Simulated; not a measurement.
# NiO2: single-point calculation

- system: NiO2 (3 atoms in the cell)
- method: DFT PBEsol, scalar-relativistic, plane waves, PAW, spin-polarised

The structure derives from a Materials Project entry. Figures and captions count atoms from 1; the log counts them from 0 in places.

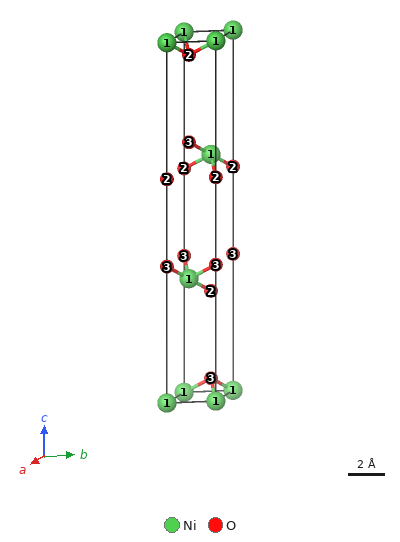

**Figure 1.** The structure as given in the input (ball-and-stick view of the cell 3 times as large as that of the calculation, set on its symmetry axes, seen slightly off an axis; atoms are numbered from 1 in the order of the input). An atom can appear more than once, as a periodic image.

The input
```yaml
crystal:
  lattice:
    - [1.4021288975, 0.8095194964, 6.9742947559]
    - [-1.4021288975, 0.8095194964, 6.9742947559]
    - [0.0, -1.6190389929, 6.9742947559]
  atoms:
    - { symbol: Ni, position: [0.0, 0.0, 0.0], spin: 2.0 }
    - { symbol: O, position: [0.621211, 0.621211, 0.621211] }
    - { symbol: O, position: [0.378789, 0.378789, 0.378789] }
basis:
  ecutwfc: 420
kpoints:
  mp_grid: { grid: [6, 6, 6] }
hamiltonian:
  xc: pbesol
scf:
  occupations: { method: gaussian, width: 0.1 }
  lower_state_search: "off"
output:
  forces: true
  stress: true
  eigenvalues: true
  populations: true
magnetization:
  spin_polarized: true
```

Launched with:
```bash
dft run input.yaml --threads 1 --pin off --max-ram 2560MiB --backend cpu --events-out ev --progress --plain --runs-dir out
```

The program's output
```
basis.fft_grid_basis auto: the FFT boxes are laid along the combinations [[1, 0, -1], [0, 1, -1], [0, 0, 1]] of the cell's own vectors, 2.804, 2.804 and 7.160 Å long. The dense box has 20×20×48 points. Along the cell's own vectors, as sized, it would have 48×48×48, 5.76 times as many. Of the 12 symmetry operations that the crystal satisfies within crystal.symmetry.tolerance (time reversal apart; of a slab, those that keep its plane) the dense box along the cell's own vectors carries 12, and the one as laid loses 8 of those. basis.fft_grid_basis: typed keeps the cell's own vectors: state it where this run's energies or levels are differenced outside the engine with another run's, or held beside a run that keeps those vectors.
Engine: dft, x86_64-unknown-linux-gnu
Pseudopotentials: kind: paw
Pseudopotential: Ni, paw, valence charge 18, recommended cutoff 420 eV (normal), Ni.paw
Pseudopotential: O, paw, valence charge 6, recommended cutoff 420 eV (normal), O.paw
Functional definition: PBEsol
  exchange = pbesol_x
  correlation = pbesol_c
Crystal: 3 atoms, lattice volume = 47.497 Å³
Basis set: ecut = 420 eV, 941 PW (Γ), FFT grids on a1−a3, a2−a3, a3, exchange–correlation on 40×40×96 points (8 copies of the dense FFT grid, shifted against one another)
Bands: 20, of which v1, the nominal top of the filled ones, is band 15 counted from 1 (14 counted from 0)
Symmetry: 12 space group operations
Space group: R-3m (ITA 166), of the structure as read, at distance tolerance 3.6e-5 Å
Magnetic group: BNS 166.97 (UNI 1327), of the structure as read, at distance tolerance 3.6e-5 Å
k-points: 32 of 216
Non-local potential: Ni, projectors of the file, l = 0: 3, l = 1: 2, l = 2: 3, l = 3: 1
Non-local potential: O, projectors of the file, l = 0: 2, l = 1: 2, l = 2: 1
PAW form: soft (Blöchl's): semilocal exchange-correlation on the pseudo side does not see the compensation charge
PAW frozen core: Ni, regenerated for the run's functional, and the local potential with it (the file was generated under x = pbe(κ = 0.804, μ = 0.2195149727645171), c = pbe(β = 0.06672455060314922))
PAW frozen core: O, regenerated for the run's functional, and the local potential with it (the file was generated under x = pbe(κ = 0.804, μ = 0.2195149727645171), c = pbe(β = 0.06672455060314922))
PAW one-centre angular grid: Ni, 590 points (default); XC on 64 Gauss nodes
PAW one-centre angular grid: O, 110 points (default); XC on 64 Gauss nodes
Initial density: superposition of atomic densities (chi_scale 0.1, normalization cell, long waves kept (reshape's long-wave potential 0.55 eV rms))
Starting moments: Σ|m| = 2 μB on 1 of 3 sites
Initial wavefunctions: pseudopotential atomic-orbital guess
Functional: x = pbesol(κ = 0.804, μ = 0.12345679012345678), c = pbesol(β = 0.046)
SCF iter   1: F=—  HF=-6927.535464 eV  |F-HF|=—  |Δ(HF+E_count)|=         —  Δρ=2.56e-1 (↑6.77e-2 ↓2.56e-1)  dr2=3.44e1  dr2_m=6.16e0  M=0.003 μB ∫|m|=0.442 μB  β_m=0.30  ethr=3.10e-3  ⟨swp⟩=6.2  Hψ=6432  notcnv=0
preconditioner: auto → none  [insulator: Δε(μ)=0.331 eV  Ē_g=14.774 eV  σ=0.100 eV  W_gap=0.98  n_scr=4 (ndim 8)  ℏωp=25.3 eV  f_vac=0.405  D(μ)=0.13/eV (n_scr^D=0)  ε∞_Penn≈3.9]
SCF iter   2: F=—  HF=-6931.464715 eV  |F-HF|=—  |Δ(HF+E_count)|=    3.93e0  Δρ=2.32e-1 (↑2.32e-1 ↓1.68e-1)  dr2=5.48e1  dr2_m=5.78e-1  M=1.438 μB ∫|m|=1.445 μB  β_m=0.30  ethr=3.10e-3  ⟨swp⟩=4.0  Hψ=3783  notcnv=0  defer=42
SCF iter   3: F=—  HF=-6923.186941 eV  |F-HF|=—  |Δ(HF+E_count)|=    8.28e0  Δρ=1.28e-1 (↑1.28e-1 ↓1.01e-1)  dr2=4.26e-1  dr2_m=5.31e0  M=0.001 μB ∫|m|=0.716 μB  β_m=0.30  ethr=3.10e-3  ⟨swp⟩=3.9  Hψ=3655  notcnv=0  defer=32
Mixer restart at iter 3: flushing history
spin-set hold released at iteration 3 (the charge has settled, or the pull on large starting moments outlasts its swing): the magnetisation degrees of freedom join the quasi-Newton model from the next iteration; the mixer history was flushed
SCF iter   4: F=—  HF=-6923.490080 eV  |F-HF|=—  |Δ(HF+E_count)|=   3.03e-1  Δρ=9.76e-2 (↑6.96e-2 ↓9.76e-2)  dr2=6.63e-1  dr2_m=2.89e0  M=0.000 μB ∫|m|=0.609 μB  β_m=0.59  ethr=1.42e-3  ⟨swp⟩=2.7  Hψ=2716  notcnv=0  defer=39
SCF iter   5: F=—  HF=-6928.204393 eV  |F-HF|=—  |Δ(HF+E_count)|=    4.71e0  Δρ=1.88e-1 (↑1.88e-1 ↓1.12e-1)  dr2=3.20e1  dr2_m=7.19e-1  M=0.000 μB ∫|m|=0.203 μB  β_m=0.28  ethr=1.42e-3  ⟨swp⟩=3.9  Hψ=3568  notcnv=0  defer=54  recentre
SCF iter   6: F=—  HF=-6923.774411 eV  |F-HF|=—  |Δ(HF+E_count)|=    4.43e0  Δρ=4.06e-2 (↑4.06e-2 ↓2.00e-2)  dr2=1.60e-1  dr2_m=3.80e-1  M=0.000 μB ∫|m|=0.315 μB  β_m=0.48  ethr=1.42e-3  ⟨swp⟩=5.0  Hψ=3696  notcnv=0  defer=48
SCF iter   7: F=—  HF=-6923.829915 eV  |F-HF|=—  |Δ(HF+E_count)|=   5.55e-2  Δρ=1.45e-2 (↑6.79e-3 ↓1.45e-2)  dr2=1.35e-1  dr2_m=1.03e-2  M=0.000 μB ∫|m|=0.122 μB  β_m=0.56  ethr=5.33e-4  ⟨swp⟩=2.5  Hψ=2575  notcnv=0  defer=64
SCF iter   8: F=—  HF=-6923.820411 eV  |F-HF|=—  |Δ(HF+E_count)|=   9.50e-3  Δρ=3.53e-3 (↑1.19e-3 ↓3.53e-3)  dr2=4.06e-3  dr2_m=1.59e-3  M=0.000 μB ∫|m|=0.049 μB  β_m=0.68  ethr=4.51e-4  ⟨swp⟩=2.1  Hψ=1899  notcnv=0  defer=55
SCF iter   9: F=—  HF=-6923.821220 eV  |F-HF|=—  |Δ(HF+E_count)|=   8.09e-4  Δρ=5.44e-4 (↑5.44e-4 ↓4.80e-4)  dr2=1.52e-4  dr2_m=6.28e-5  M=0.000 μB ∫|m|=0.009 μB  β_m=0.75  ethr=1.35e-5  ⟨swp⟩=1.5  Hψ=1552  notcnv=0  defer=55
SCF iter  10: F=—  HF=-6923.821263 eV  |F-HF|=—  |Δ(HF+E_count)|=   4.31e-5  Δρ=4.70e-4 (↑2.57e-4 ↓4.70e-4)  dr2=1.75e-4  dr2_m=1.11e-5  M=0.000 μB ∫|m|=0.004 μB  β_m=0.79  ethr=5.05e-7  ⟨swp⟩=2.2  Hψ=1868  notcnv=0  defer=55
SCF iter  11: F=—  HF=-6923.821254 eV  |F-HF|=—  |Δ(HF+E_count)|=   9.40e-6  Δρ=5.84e-5 (↑5.84e-5 ↓5.31e-5)  dr2=4.33e-6  dr2_m=2.78e-7  M=0.000 μB ∫|m|=0.000 μB  β_m=0.82  ethr=5.05e-7  ⟨swp⟩=1.9  Hψ=1517  notcnv=0  defer=55
SCF iter  12: F=—  HF=-6923.821233 eV  |F-HF|=—  |Δ(HF+E_count)|=   2.04e-5  Δρ=4.56e-5 (↑3.24e-5 ↓4.56e-5)  dr2=1.66e-6  dr2_m=4.38e-8  M=0.000 μB ∫|m|=0.000 μB  β_m=0.72  ethr=1.44e-8  ⟨swp⟩=2.4  Hψ=2065  notcnv=0  defer=54
iter 13 did not close the SCF: its close was put off for a magnetic moment that had not settled (scf_convergence_deferred on its scf_iter line)
SCF iter  13: F=-6923.821233 eV  HF=-6923.821233 eV  |F-HF|=3.45e-8  |Δ(HF+E_count)|=   2.45e-7  Δρ=6.60e-6 (↑5.28e-6 ↓6.60e-6)  dr2=3.47e-8  dr2_m=2.27e-9  M=0.000 μB ∫|m|=0.000 μB  β_m=0.84  ethr=3.33e-10  ⟨swp⟩=9.4  Hψ=7312  notcnv=0
iter 14 did not close the SCF: its close was put off for a magnetic moment that had not settled (scf_convergence_deferred on its scf_iter line)
SCF iter  14: F=-6923.821233 eV  HF=-6923.821233 eV  |F-HF|=3.89e-10  |Δ(HF+E_count)|=   3.36e-9  Δρ=1.03e-6 (↑1.03e-6 ↓8.82e-7)  dr2=5.92e-10  dr2_m=2.13e-10  M=0.000 μB ∫|m|=0.000 μB  β_m=0.91  ethr=1.16e-10  ⟨swp⟩=2.6  Hψ=4028  notcnv=0
SCF iter  15: F=-6923.821233 eV  HF=-6923.821233 eV  |F-HF|=6.20e-10  |Δ(HF+E_count)|=  1.26e-10  Δρ=7.29e-7 (↑6.41e-7 ↓7.29e-7)  dr2=6.44e-10  dr2_m=9.20e-12  M=0.000 μB ∫|m|=0.000 μB  ethr=1.97e-12  ⟨swp⟩=1.3  Hψ=3372  notcnv=0
WARN: the starting moments were not kept: the SCF closed with an absolute magnetisation of 1.7e-6 μB, where they sum to 2 μB in size (1 site). That is at most 0.1 of that sum. Measured as dr2_m measures the in/out step, that magnetisation stands 1.8e-12 eV from none, at or under the dr2_threshold of 1.0e-7 eV: it is no larger than a step whose dr2_m would equal this threshold. The system may hold no moment; this SCF shows only that its start led to no more than that. To try another start: raise the starting moments (crystal.atoms[].spin, magnetization.per_species, magnetization.initial_magnetization, or on a non-collinear deck that types none of these the spinor_matrix: blocks that start its atoms; where the total moment is fixed, keep their sum and leave initial_magnetization as it is; typed ones take the place of any that the run laid by itself, positive ones on a crystal's lanthanoids without a Hubbard term where scf.initial_density.shell_occupations: [] is typed) or, if the notice of its spin-set hold's release reads "site moments contracting" or "site moments show no strong build", lengthen the hold (scf.mixing.spin_hold: { on: { confirm: 4 } }). Each may lead to a state that holds a moment. A second SCF, from the converged charge density, with the starting moments and any scf.initial_density.shell_occupations laid on it anew, would have followed, and was not run: the deck does not ask for one (magnetization.retry_lost_moments is false, the default). To let it run, set magnetization.retry_lost_moments: true and run the deck again, where that key's refused combinations let it; where memory then withholds it, that run's warning says so.
SCF 1 converged in 15 iterations: F = -6923.821233 eV  dr2 = 6.44e-10
  greatest PAW one-centre occupation: 1.000 electrons in one spin orbital (limit 2), on the Ni atom at site 0 (counted from 0), in its partial waves of l = 0
```

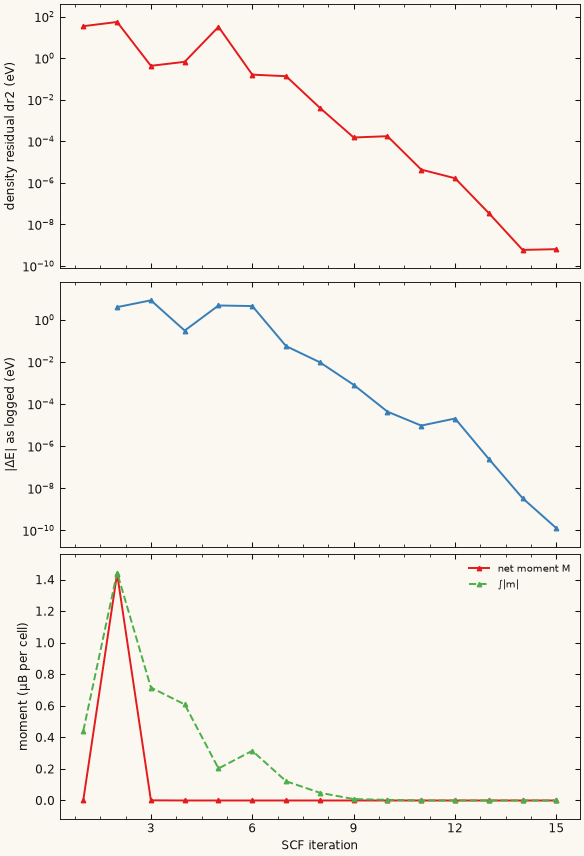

**Figure 2.** Convergence of the self-consistent field: density residual dr2, size of the energy change and magnetic moment against the SCF iteration. The residual comes down, with one marked jump up, by a factor of about 50, at step 5. The net moment starts and ends at 0.0 μB per cell, with excursions between 0.0 and 1.4 on the way, and ∫|m| falls to zero.

```
SCF converged after 15 iterations
Magnetization: 0.0000 μB (15.0000 up, 15.0000 down)
Absolute magnetization: 0.0000 μB (∫|ρ↑−ρ↓|, with the PAW one-centre terms)
Spin contamination: 0.0000 ħ² per cell (⟨S²⟩ above its minimum at these occupations)
Per-site moments (μB) at R_I (Å): [(3.5126737265261304e-7, 0.7745569664072047), (2.3639721008275332e-8, 0.7745569664072054), (2.3639720937880188e-8, 0.7745569664072047)]
Free energy (F): -6923.821233 eV
Harris-Foulkes:  -6923.821233 eV  (|F-HF|=6.20e-10)
Internal energy: -6923.821233 eV  (E = F + TS)
E sigma→0 (E₀):  -6923.821233 eV
Fermi energy:    2.570137 eV
--- Per-component energies (eV) ---
  E_band       = -658.521270
  E_kinetic    = 622.040884
  E_local      = -9967.163819  (includes V_loc(G=0)·N_el)
  E_nonlocal   = 723.532204
  E_hartree    = 4415.269099
  E_xc         = -228.373105
  E_vxc        = -293.858113  (∫ρ·V_xc dr)
  E_paw        = -1887.730972  (= ΣΔE_a)
  E_vpaw       = -573.613238  (= ΣTr[D̂ρ^β])
  E_aug_tail   = 0.004729  (compensation charges beyond the density's cutoff)
  E_ewald      = -601.668119
  E_core_change = 0.267865  (= ΣΔE_core)
  E_smearing   = -0.000000  (= −TS)
  E_closure    = 0.000000  (closes the sum)
  Σ components = -6923.821233   (vs F -6923.821233, Δ=0.00e0)
--- Forces (eV/Å), atoms counted from 1 ---
  atom   1  Ni     0.00000000     0.00000000    -0.00000000
  atom   2  O      0.00000000    -0.00000000     0.50490290
  atom   3  O      0.00000000     0.00000000    -0.50490290
  max |Σ_I F_I| component: 1.11e-16 eV/Å
--- Stress (GPa, compression-positive) ---
       -4.110357       0.000000       0.000000
        0.000000      -4.110357      -0.000000
        0.000000      -0.000000      -3.259214
  P = ⅓ Tr σ = -3.8266 GPa (-38.266 kbar)
--- Band table (eV; the first three rows and the last of 64) ---
  k-point 0 ↑: bands = ["-101.8274", "-62.4031", "-62.4031", "-62.1379", "-17.4323", "-15.1264", "-3.4271", "-3.4271", "-3.3983", "-0.0394", "-0.0394", "0.6565", "0.9559", "0.9559", "1.7851", "4.2510", "4.2510", "8.8839", "12.1931", "12.3656"]
  k-point 1 ↑: bands = ["-101.8263", "-62.4156", "-62.4061", "-62.1361", "-17.0813", "-15.1375", "-3.6060", "-3.2176", "-3.0419", "-1.1433", "-0.5980", "0.6558", "1.1522", "1.2770", "1.8587", "3.4902", "4.0862", "9.7901", "12.9174", "13.3619"]
  k-point 2 ↑: bands = ["-101.8240", "-62.4407", "-62.4122", "-62.1325", "-16.2498", "-15.2158", "-3.9290", "-2.9497", "-2.8474", "-1.9119", "-0.9609", "0.3967", "0.8531", "0.9616", "1.4297", "3.2829", "4.0528", "11.8078", "14.3167", "14.9313"]
  k-point 31 ↓: bands = ["-101.8274", "-62.4031", "-62.4031", "-62.1379", "-17.4320", "-15.1271", "-3.4271", "-3.4271", "-3.3853", "-0.0394", "-0.0394", "0.6041", "0.9561", "0.9561", "1.8015", "4.2509", "4.2509", "9.7121", "10.3158", "13.1841"]
--- Löwdin populations: 3 sites ---
  site symbol       q [e]    m [muB]
     0     Ni     16.7534     0.0000
     1      O      6.5613    -0.0000
     2      O      6.5613    -0.0000
  spilling = 0.004135 (of n_electrons = 30.000000)
```

File populations.tsv
```
# site	symbol	l	j	q_up	q_dn
# orbitals = lowdin
# n_electrons = 30.000000
# spilling = 0.004135
0	Ni	0_3S	-	0.998005	0.998005
0	Ni	0_4S	-	0.238018	0.238018
0	Ni	1_3P	-	2.999304	2.999304
0	Ni	2_3D	-	4.141389	4.141388
1	O	0_2S	-	0.934280	0.934280
1	O	1_2P	-	2.346349	2.346349
2	O	0_2S	-	0.934280	0.934280
2	O	1_2P	-	2.346349	2.346349
```

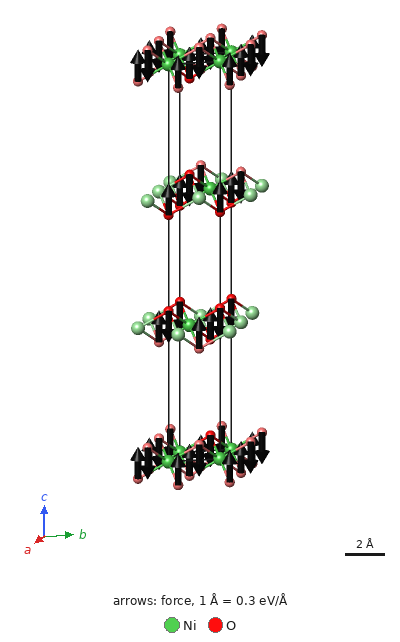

**Figure 3.** Forces on the atoms as black arrows (ball-and-stick view of the cell 3 times as large as that of the calculation, set on its symmetry axes, seen slightly off an axis; neighbours outside the cell are drawn fainter). The largest act on O2, O3 (0.50 eV/Å). Atoms are counted from 1 in the order of the input and aren't labelled in the picture. The geometry is not a stationary point of this energy.

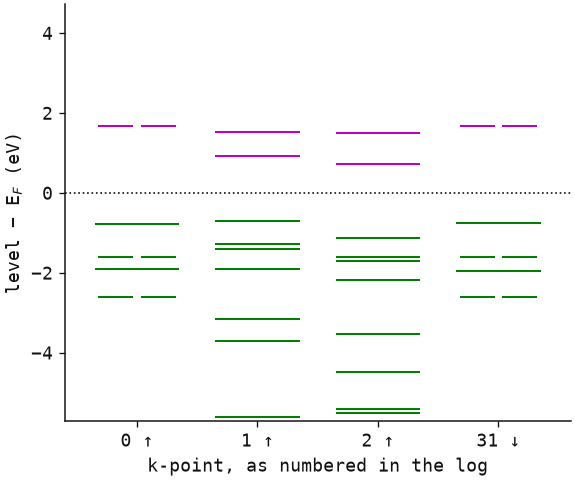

**Figure 4.** Kohn–Sham levels near the Fermi level (dotted) at the few k-points that the log prints; levels within 0.02 eV of each other stand side by side. Among these points the highest filled and lowest empty levels are 1.42 eV apart; the gap on the full mesh, 1.39 eV, has an edge at a point that isn't printed.

Summary

- outcome: converged
- space group (tolerance 0.01 Å): R-3m (166)
- electrons treated: 30
- free energy: −6923.8212 eV
- Fermi energy: 2.570 eV
- gap on the k-point mesh: 1.39 eV
- net moment of the cell: 0.00 μB
- integrated absolute moment: 0.00 μB
- pressure: −3.83 GPa
- largest force (length of the vector): 0.505 eV/Å
- hardware: 1 thread of Intel Xeon @ 2.50GHz (Skylake/Cascade Lake), 189 GiB of memory available, shared host
- wall time: 13 s
- peak memory: 0.36 GiB

Notes

Warnings of the run: some starting moments were not kept. Semilocal DFT without U tends to delocalise the d electrons of such compounds and to underestimate the gap.
